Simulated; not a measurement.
# The band structure of InSe

A single layer of InSe with a hexagonal cell, 5.3 Å from its lowest to its highest nuclei, a = 3.996 Å in the plane. The bands below were computed with PBEsol (a plane-wave cutoff of 420 eV and 8 × 8 × 1 k-points). Zero is the top of the valence band.

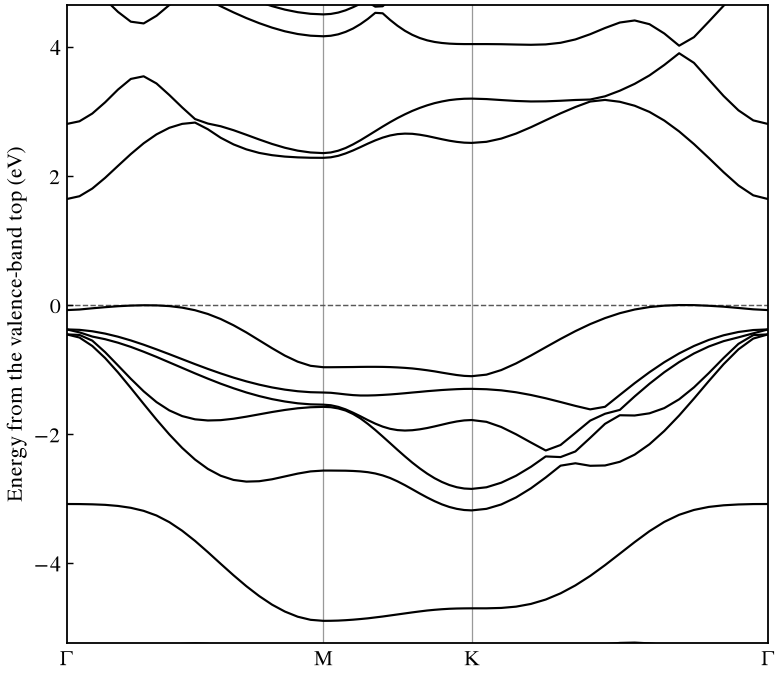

On the lines shown, the highest filled state is between Γ and K (about 30 % of the way from Γ), the lowest empty one at Γ. That makes an indirect gap of 1.64 eV. Vertical transitions start at 1.72 eV, at Γ. Another maximum, between Γ and M (about 30 % of the way from Γ), lies only 3 meV lower. The top valence bands (6 of them) reach down to −4.9 eV. Gaps from PBEsol tend to fall short of measured ones, often by a third or more. Spin–orbit coupling is left out.

```
point  highest filled (eV)  lowest empty (eV)  difference (eV)
    Γ                −0.08               1.64             1.72
    M                −0.96               2.28             3.24
    K                −1.10               2.51             3.61
```

Run time: 2.2 min on 4 threads of Intel Xeon at 2.50GHz (Skylake/Cascade Lake), shared host (SCF, optical response and bands, PBEsol, InSe, 4 atoms, k-mesh 8×8×1, cutoff 420 eV, dense mesh 18×18×1).
